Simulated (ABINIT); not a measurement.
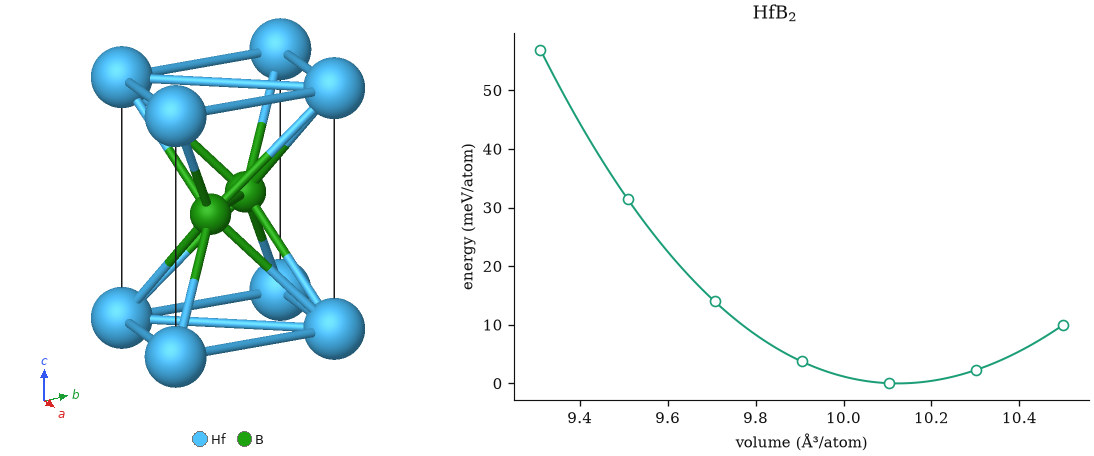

The plot gives the computed energy against volume for HfB₂, space group P6/mmm (No. 191). The conventional cell is drawn beside the plot.

Cell as given: a = 3.140 Å, b = 3.140 Å, c = 3.480 Å, α = 90.00°, β = 90.00°, γ = 120.00°; 3 atoms.

Computed with ABINIT 10.8.3: plane-wave DFT, no spin polarisation; energies at scaled volumes of the given cell, shape and fractions fixed, counted from the fit's minimum, third-order Birch-Murnaghan fit. Level: RPBE.

k mesh 10×10×8; occupations Fermi–Dirac; smearing width 0.05 eV; potentials JTH PAW PBE v2.0; wave cutoff 462.6 eV; program settings ecut fine grid 925.187 eV.

Q: What equilibrium volume and bulk modulus follow from the curve?

A: A third-order Birch–Murnaghan fit gives V0 = 10.12 Å³/atom, B0 = 244 GPa and B′ = 3.9.

Note: pressures at fixed basis lie under the slope of the energies; the cutoff is too low for a sound stress, which is left out; shape and atomic fractions are frozen while scaling, which makes layered, chain and framework solids too stiff.

The computed values:

```
volume (Å³/atom)  energy (meV/atom)
            9.31              56.91
            9.51              31.48
            9.71              13.99
            9.90               3.74
           10.10               0.04
           10.30               2.28
           10.50               9.96
```

The RPBE equation of state behind this (3 atoms in its input) took 1.7 min (wall time) on one thread of Arm Neoverse V1. Launch command: `abinit run.abi > log 2>&1`. The host was shared, so the time is rough.
